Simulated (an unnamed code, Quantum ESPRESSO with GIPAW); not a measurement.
# SiS2: NMR parameters from first principles

The task is to compute the NMR parameters of SiS2 site by site.

Calculated with Quantum ESPRESSO with GIPAW 8.0dev (patched build); DFT, PBE, plane-wave PAW (pslibrary 1.0.0 recipes), scalar-relativistic, GIPAW; a patched development version of the program.

## 1. The structure

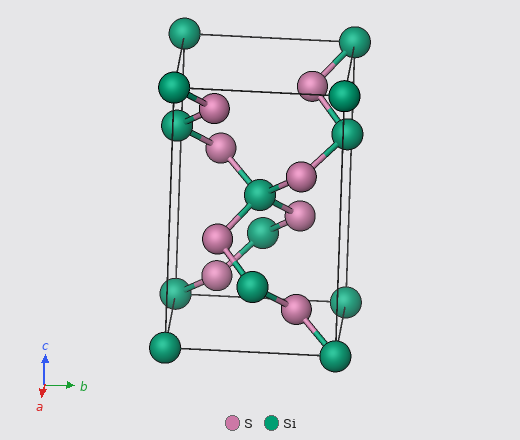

Start, viewed slightly off an axis; sulfur pink, silicon teal. This picture shows the conventional cell, with its axes. Bonds to atoms that aren't drawn are left out. Some periodic images of atoms are drawn too.

As a file:

```cif
data_structure
_symmetry_space_group_name_H-M 'I-42d'
_symmetry_Int_Tables_number 122
_cell_length_a 5.4200
_cell_length_b 5.4200
_cell_length_c 8.7180
_cell_angle_alpha 90.000
_cell_angle_beta 90.000
_cell_angle_gamma 90.000
_cell_volume 256.10
loop_
_atom_site_label
_atom_site_type_symbol
_atom_site_symmetry_multiplicity
_atom_site_Wyckoff_symbol
_atom_site_fract_x
_atom_site_fract_y
_atom_site_fract_z
_atom_site_occupancy
S1 S 8 d 0.25000 0.72720 0.37500 1
Si1 Si 4 a 0.00000 0.50000 0.25000 1
```

The cell is an entry of the Crystallography Open Database; it need not be the form that is stable at ambient conditions.

## 2. Self-consistent run

GIPAW is a response on top of the ground state, so the wavefunctions come first. Their errors pass straight into the induced current, hence the tight threshold. No empty states are asked for: the response is solved without them. The mesh has a spacing of 0.28 Å⁻¹ at most. The PAW files were made with ld1.x from the pslibrary 1.0.0 recipes, with GIPAW reconstruction switched on.

scf.in reads:

```
&control
  calculation = 'scf'
  prefix = 'x'
  outdir = './tmp/'
  pseudo_dir = './'
/
&system
  ibrav = 0
  nat = 6
  ntyp = 2
  ecutwfc = 55
  ecutrho = 330
  nbnd = 16
/
&electrons
  conv_thr = 1.0d-10
  mixing_beta = 0.7
  electron_maxstep = 100
/
ATOMIC_SPECIES
  S 32.060 S.pbe-n-kjpaw_psl.1.0.0-gipaw.UPF
  Si 28.085 Si.pbe-n-kjpaw_psl.1.0.0-gipaw.UPF
CELL_PARAMETERS angstrom
  -2.71000000 2.71000000 4.35900000
  2.71000000 -2.71000000 4.35900000
  2.71000000 2.71000000 -4.35900000
ATOMIC_POSITIONS crystal
  S 0.10220000 0.62500000 0.97720000
  S 0.87500000 0.89780000 0.52280000
  S 0.64780000 0.12500000 0.02280000
  S 0.37500000 0.35220000 0.47720000
  Si 0.75000000 0.25000000 0.50000000
  Si 0.00000000 0.00000000 0.00000000
K_POINTS automatic
  6 6 6 0 0 0
```

Launch:

```
mpirun -np 2 pw.x -nk 2 -in scf.in > scf.out
```

Log:

```text
using ibrav=0 with symmetry is DISCOURAGED, use correct ibrav instead

     bravais-lattice index     =            0
     lattice parameter (alat)  =      10.9684  a.u.
     unit-cell volume          =     864.1359 (a.u.)^3
     number of atoms/cell      =            6
     number of atomic types    =            2
     number of electrons       =        32.00
     number of Kohn-Sham states=           16
     kinetic-energy cutoff     =      55.0000  Ry
     charge density cutoff     =     330.0000  Ry
     scf convergence threshold =      1.0E-10
     mixing beta               =       0.7000
     number of iterations used =            8  plain     mixing
     Exchange-correlation= SLA-PW-PBX-PBC
                           (   1   4   3   4   0   0   0)
[...]
S                 6.00    32.06000     S ( 1.00)
     Si                4.00    28.08500     Si( 1.00)

      8 Sym. Ops. (no inversion) found ( 4 have fractional translation)
[...]
number of k points=    30
[...]
Dense  grid:    87551 G-vectors     FFT dimensions: (  64,  64,  64)

     Smooth grid:    47547 G-vectors     FFT dimensions: (  60,  60,  54)

     Initial potential from superposition of free atoms

     starting charge      31.9988, renormalised to      32.0000
     Starting wfcs are   24 randomized atomic wfcs

     Self-consistent Calculation

     iteration #  1     ecut=    55.00 Ry     beta= 0.70
     Davidson diagonalization with overlap
     ethr =  1.00E-02,  avg # of iterations =  2.0

     Threshold (ethr) on eigenvalues was too large:
     Diagonalizing with lowered threshold

     Davidson diagonalization with overlap
     ethr =  7.26E-04,  avg # of iterations =  2.1

     total energy              =    -358.82398122 Ry
     estimated scf accuracy    <       0.21453332 Ry

     iteration #  2     ecut=    55.00 Ry     beta= 0.70
     Davidson diagonalization with overlap
     ethr =  6.70E-04,  avg # of iterations =  2.2

     total energy              =    -358.87570412 Ry
     estimated scf accuracy    <       0.05312943 Ry

     iteration #  3     ecut=    55.00 Ry     beta= 0.70
[...]
total energy              =    -358.88424985 Ry
     estimated scf accuracy    <       0.00160376 Ry

[...]
total energy              =    -358.88525088 Ry
[...]
iteration # 13     ecut=    55.00 Ry     beta= 0.70
     Davidson diagonalization with overlap
     ethr =  4.43E-12,  avg # of iterations =  2.0

     total energy              =    -358.88525088 Ry
     estimated scf accuracy    <          4.5E-10 Ry

     iteration # 14     ecut=    55.00 Ry     beta= 0.70
     Davidson diagonalization with overlap
     ethr =  1.40E-12,  avg # of iterations =  2.9

     End of self-consistent calculation
     [one-electron energies left out]

!    total energy              =    -358.88525088 Ry
     total all-electron energy =     -4353.981442 Ry
     estimated scf accuracy    <          5.3E-12 Ry

     The total energy is the sum of the following terms:
     one-electron contribution =       1.45417806 Ry
     hartree contribution      =      15.05164480 Ry
     xc contribution           =     -32.87571345 Ry
     ewald contribution        =     -86.82237210 Ry
     one-center paw contrib.   =    -255.69298819 Ry

     convergence has been achieved in  14 iterations
[...]
JOB DONE.
```

It converged in 14 cycles to an estimated accuracy of 5e-12 Ry, on 30 irreducible k-points.

## 3. Magnetic response

The job finds the current that a weak uniform field induces (applied as a long wave, q_gipaw) and the field that this current makes at each nucleus. On atoms with p or d valence electrons much of the paramagnetic part arises close to the nucleus, where the PAW partial waves rebuild the true states. pawproj makes the reconstruction use the PAW data sets' own projectors.

nmr.in reads:

```
&inputgipaw
  job = 'nmr'
  prefix = 'x'
  tmp_dir = './tmp/'
  restart_mode = 'from_scratch'
  verbosity = 'low'
  q_gipaw = 0.01
  spline_ps = .true.
  conv_threshold = 1.0d-14
  use_nmr_macroscopic_shape = .true.
  pawproj(1) = .true.
  pawproj(2) = .true.
/
```

Launch:

```
mpirun -np 2 gipaw.x -nk 2 -in nmr.in > nmr.out
```

Log:

```text
[banner, memory and clock lines left out]
[a note of our patched build left out]

     Parallelizing q-star over 1 images

     IMPORTANT: XC functional enforced from input :
     Exchange-correlation= PBE
                           (   1   4   3   4   0   0   0)
     Any further DFT definition will be discarded
     Please, verify this is what you really want
[...]
alpha_pv=     28.7516 eV

     spline_ps is .false., expect some extrapolation errors

     q-space interpolation up to    66.00 Rydberg

     GIPAW job: nmr
     NMR macroscopic correction: yes
             0.6667          0.0000          0.0000
             0.0000          0.6667          0.0000
             0.0000          0.0000          0.6667
[...]
Computing the magnetic susceptibility     isolve=0    ethr=  0.1000E-13
     Starting from scratch
     k-point #    1 of    15      pool #  1
[...]
End of magnetic susceptibility calculation

     f-sum rule (1st term):
           -34.2455         -0.0000          0.0000
             0.0000        -34.2455          0.0000
            -0.0000          0.0000        -34.2306

     f-sum rule (2nd term):
            -0.4728          0.0000          0.0000
            -0.0000         -0.4728          0.0000
             0.0000          0.0000         -0.4879

     f-sum rule (should be   -34.7185):
           -34.7184         -0.0000          0.0000
             0.0000        -34.7184          0.0000
            -0.0000          0.0000        -34.7185

[... susceptibilities left out ...]
     Contributions to the NMR chemical shifts: -------------------------------

     Macroscopic shape contribution in ppm:                    8.69
             8.7105          0.0000         -0.0000
            -0.0000          8.7105         -0.0000
            -0.0000         -0.0000          8.6573

     Core contribution in ppm:

     Atom  1  S   pos: (  0.700351  0.212160 -0.187751)  core sigma:         979.79
     Atom  2  S   pos: (  0.254741  0.233450  0.938755)  core sigma:         979.79
     Atom  3  S   pos: ( -0.233450  0.254741  0.563253)  core sigma:         979.79
     Atom  4  S   pos: (  0.212160  0.233450  0.187751)  core sigma:         979.79
     Atom  5  Si  pos: (  0.000000  0.466901  0.375502)  core sigma:         837.79
     Atom  6  Si  pos: (  0.000000  0.000000  0.000000)  core sigma:         837.79

     Bare contribution in ppm:

     Atom  1  S   pos: (  0.700351  0.212160 -0.187751)  bare sigma:          17.96
[...]
Atom  2  S   pos: (  0.254741  0.233450  0.938755)  bare sigma:          17.96
[...]
Atom  3  S   pos: ( -0.233450  0.254741  0.563253)  bare sigma:          17.96
[...]
Atom  4  S   pos: (  0.212160  0.233450  0.187751)  bare sigma:          17.96
[...]
Atom  5  Si  pos: (  0.000000  0.466901  0.375502)  bare sigma:         -29.44
[...]
Atom  6  Si  pos: (  0.000000  0.000000  0.000000)  bare sigma:         -29.44
[...]
Diamagnetic contribution in ppm:

     Atom  1  S   pos: (  0.700351  0.212160 -0.187751)  dia sigma:          -5.60
[...]
Atom  2  S   pos: (  0.254741  0.233450  0.938755)  dia sigma:          -5.60
[...]
Atom  3  S   pos: ( -0.233450  0.254741  0.563253)  dia sigma:          -5.60
[...]
Atom  4  S   pos: (  0.212160  0.233450  0.187751)  dia sigma:          -5.60
[...]
Atom  5  Si  pos: (  0.000000  0.466901  0.375502)  dia sigma:           1.72
[...]
Atom  6  Si  pos: (  0.000000  0.000000  0.000000)  dia sigma:           1.72
[...]
Paramagnetic contribution in ppm:

     Atom  1  S   pos: (  0.700351  0.212160 -0.187751)  para sigma:        -678.81
[...]
Atom  2  S   pos: (  0.254741  0.233450  0.938755)  para sigma:        -678.81
[...]
Atom  3  S   pos: ( -0.233450  0.254741  0.563253)  para sigma:        -678.81
[...]
Atom  4  S   pos: (  0.212160  0.233450  0.187751)  para sigma:        -678.81
[...]
Atom  5  Si  pos: (  0.000000  0.466901  0.375502)  para sigma:        -519.04
[...]
Atom  6  Si  pos: (  0.000000  0.000000  0.000000)  para sigma:        -519.04
[...]
Paramagnetic US occ-occ contribution in ppm:

     Atom  1  S   pos: (  0.700351  0.212160 -0.187751)  para_oo sigma:          -2.25
[...]
Atom  2  S   pos: (  0.254741  0.233450  0.938755)  para_oo sigma:          -2.25
[...]
Atom  3  S   pos: ( -0.233450  0.254741  0.563253)  para_oo sigma:          -2.25
[...]
Atom  4  S   pos: (  0.212160  0.233450  0.187751)  para_oo sigma:          -2.25
[...]
Atom  5  Si  pos: (  0.000000  0.466901  0.375502)  para_oo sigma:          -2.35
[...]
Atom  6  Si  pos: (  0.000000  0.000000  0.000000)  para_oo sigma:          -2.35
[...]
Paramagnetic US L_R Q_R contribution in ppm:

     Atom  1  S   pos: (  0.700351  0.212160 -0.187751)  para_lq sigma:         124.49
[...]
Atom  2  S   pos: (  0.254741  0.233450  0.938755)  para_lq sigma:         124.49
[...]
Atom  3  S   pos: ( -0.233450  0.254741  0.563253)  para_lq sigma:         124.49
[...]
Atom  4  S   pos: (  0.212160  0.233450  0.187751)  para_lq sigma:         124.49
[...]
Atom  5  Si  pos: (  0.000000  0.466901  0.375502)  para_lq sigma:          24.73
[...]
Atom  6  Si  pos: (  0.000000  0.000000  0.000000)  para_lq sigma:          24.73
[...]
Total NMR chemical shifts in ppm: ---------------------------------------
     (adopting the Simpson convention for anisotropy and asymmetry)-----------

     Atom  1  S   pos: (  0.700351  0.212160 -0.187751)  Total sigma:         444.28
           481.7697          0.0000         63.9323
            -0.0000        379.5450          0.0000
             5.1517          0.0000        471.5109

     S       1    anisotropy:    100.93    eta:    0.9240
[...]
Atom  2  S   pos: (  0.254741  0.233450  0.938755)  Total sigma:         444.28
[... its tensor is left out ...]
     Atom  3  S   pos: ( -0.233450  0.254741  0.563253)  Total sigma:         444.28
[... its tensor is left out ...]
     Atom  4  S   pos: (  0.212160  0.233450  0.187751)  Total sigma:         444.28
[... its tensor is left out ...]
     Atom  5  Si  pos: (  0.000000  0.466901  0.375502)  Total sigma:         322.10
           301.5817         34.7628          0.0000
           -34.7628        301.5817          0.0000
             0.0000          0.0000        363.1294

     Si      5    anisotropy:     61.55    eta:    0.0000
[...]
Atom  6  Si  pos: (  0.000000  0.000000  0.000000)  Total sigma:         322.10
[... its tensor is left out ...]
```

The f-sum rule is met to 1.0e-4 of 34.7 (2.9e-4 %). Converged shieldings require that this miss be small, but a small miss does not prove them.

From the symmetric part of each tensor, with principal values σ11 ≤ σ22 ≤ σ33: σ_iso is their mean, the span is σ33 − σ11 and the skew 3(σ_iso − σ22)/span. (gipaw.x prints an anisotropy in another convention.)

```
site  atom no.  atoms in cell  σ_iso (ppm)  span (ppm)  skew
   S         1              4        435.6       132.0  0.06
  Si         5              2        313.4        61.6  1.00
```

The printed totals hold a macroscopic shape term of 8.7 ppm, which is taken off the shieldings here and below (some reference lines add a sphere's term back, as they say). It is the term of a spherical sample, from the valence susceptibility, a rough estimate, since the susceptibility converges slowly and lacks part of the PAW terms. Differences within the crystal don't depend on it, but shieldings of different compounds can't be compared to better than a few ppm without it.

An axis of order three or more runs through Si, so two principal values coincide and the skew is ±1. In this run the largest span is that of S (site symmetry 2), with principal values 370.8, 433.0 and 502.9 ppm.

## 4. Field gradients

33S has a quadrupole moment, which couples to the field gradient and broadens the lines. The gradient is a property of the ground-state density and needs no response; it is taken from a second code that counts the whole PAW charge. C_Q = eQV_zz/h, with Q = -0.0694 barn for 33S.

This step: DFT, PBE, plane-wave PAW, default files (PAW set soft_2), scalar-relativistic, field gradients (unnamed code), on the same atoms.

The gradients were asked for in a first single point on this cell, whose log ends:

```text
[... set-up, SCF cycles and energies left out ...]
--- PAW observables at the nuclei: V_zz in 10²¹ V/m², potentials from the cell's mean, atoms counted from 1 ---
  atom   1  S  V_zz =   -13.578374   η = 0.8259   by run symmetry: allowed   C_q = +22.7857 MHz
  atom   2  S  V_zz =   -13.578374   η = 0.8259   by run symmetry: allowed   C_q = +22.7857 MHz
  atom   3  S  V_zz =   -13.578374   η = 0.8259   by run symmetry: allowed   C_q = +22.7857 MHz
  atom   4  S  V_zz =   -13.578374   η = 0.8259   by run symmetry: allowed   C_q = +22.7857 MHz
  atom   5  Si V_zz =    +0.682037   η = 0.0000   by run symmetry: allowed
  atom   6  Si V_zz =    +0.682037   η = 0.0000   by run symmetry: allowed
--- Band table (eV; the first three rows and the last of 30) ---
  k-point 0: bands = ["-10.2861", "-7.8326", "-7.8326", "-7.3422", "-4.3291", "-0.8319", "-0.8319", "-0.2272", "-0.0411", "0.6959", "2.1298", "2.5713", "2.5713", "3.6211", "3.6211", "3.9525", "7.0482", "8.2448", "8.3504", "9.7050", "9.7050", "10.2497"]
  k-point 1: bands = ["-10.1384", "-8.0551", "-7.8832", "-7.4305", "-4.0969", "-1.4510", "-0.6952", "0.1328", "0.5155", "0.5955", "2.3868", "2.5813", "2.6032", "3.1895", "3.5381", "3.6684", "7.4139", "8.6394", "8.6861", "9.5267", "9.7372", "10.4596"]
  k-point 2: bands = ["-9.7268", "-8.5507", "-7.9526", "-7.6751", "-3.5490", "-2.1888", "-0.2755", "0.3600", "0.4381", "1.3504", "1.8470", "2.6130", "3.0233", "3.1558", "3.5791", "3.6296", "7.8458", "8.2822", "8.8437", "9.2012", "9.8620", "9.8735"]
  k-point 29: bands = ["-9.1742", "-9.1742", "-7.9357", "-7.9357", "-2.5469", "-2.5469", "0.0187", "0.0187", "1.6838", "1.6838", "2.1084", "2.1084", "2.2205", "2.2205", "3.8241", "3.8241", "7.4799", "7.4799", "7.5422", "7.5422", "10.0205", "10.0205"]

[the lines on potentials at the nuclei are left out]
```

The job ended after 5.3 s (2 threads of Arm Neoverse V2, shared host; peak memory 0.38 GiB; 10 s of CPU time).

gipaw.x (job efg) gives them too; on PAW files it lacks the augmentation charge of neighbouring atoms. V_zz in 10²¹ V/m²:

```csv
site,unnamed code,gipaw.x,"η_Q, first","η_Q, second"
S,-13.578,-13.368,0.83,0.82
Si,0.682,0.676,0.00,0.00
```

Gradients over 0.05 agree within 2 %.

The coupling of 33S on S (spin 3/2, C_Q 22.79 MHz) is strong: ν_Q = 3C_Q/[2I(2I−1)] reaches 37 % of the Zeeman splitting at 9.4 T. Second-order theory fails there; such lines are recorded static at high field, or by NQR.

## 5. Sites, surroundings and shifts

Covalently bonded atoms count as neighbours within 1.18 times the sum of their radii. Otherwise a cation's neighbours lie within 1.2 times its shortest bond (1.3 for large cations, each anion's radius taken off where they differ), and an anion's are the cations that count it.

```csv
site,atom no.,atoms in cell,surroundings,bonds (Å),σ_iso (ppm),C_Q (MHz),η_Q
S,1,4,bound to Si2,2.131,435.6,22.8,0.83
Si,5,2,SiS4,2.131,313.4,-,-
```

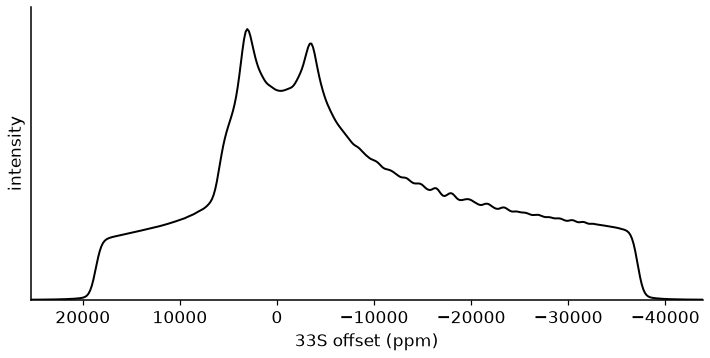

Simulated spectrum: 33S static powder, 14.1 T (46.1 MHz), central transition to second order, lines broadened by 1116 ppm; the axis counts ppm from the isotropic position of S, as −Δσ; rigid lattice, with dipolar and J couplings and satellite transitions left out. Most prominent maxima (ppm: height): 3056: 1.00, -3548: 0.95.

## 6. Other settings and structures

Each row names what was changed: another mesh tests the sampling of the zone.

Changes of σ_iso (ppm) against the run above (PBE, cutoffs 55 and 330 Ry, mesh 6×6×6).

```
                           run  f-sum miss     S    Si
mesh 4×4×4 (coarse on purpose)       0.011  -5.3  -1.0
```

## 7. Results

```yaml
29si_shielding_without_shape_term: 313.4 ppm
33s_shielding_without_shape_term: 435.6 ppm
33s_size_of_c_q: 22.79 MHz
```

What this shows: 29Si has one site (SiS4), with isotropic shielding 313.4 ppm (shape term left out). A shift needs a reference, δ = σ_ref − σ, fixed on measured compounds; for 29Si of this kind at this level too few were at hand, or they scattered too widely about a line, so none is given. A finer mesh and a higher cutoff were not carried through on these files. The run with mesh 4×4×4 is off by 1.0 ppm on Si, and by 5.4 ppm at most. This build of gipaw.x prints that it is not audited and that its numbers are no references by themselves. It also reports spline_ps as false although the input sets it; why was not traced. 1 further run of this session failed or came with warnings and is not shown (1 stopped by an error).

[Banner, clock, file and message-heading lines were taken out of the pw.x and gipaw.x logs.]

[Logs are printed without paths, hosts, clocks, repeated set-up lines and the standing remarks that a program may print on its own settings, such as how far it seeks lower states.]

[Hosts, paths, dates, database ids (printed as entryN), source tags and the programs' standing remarks are cut or masked in the printed files.]

[Where no reference line passes its bar on scatter, no shift is given, so a measured shift of this compound may stand uncompared.]
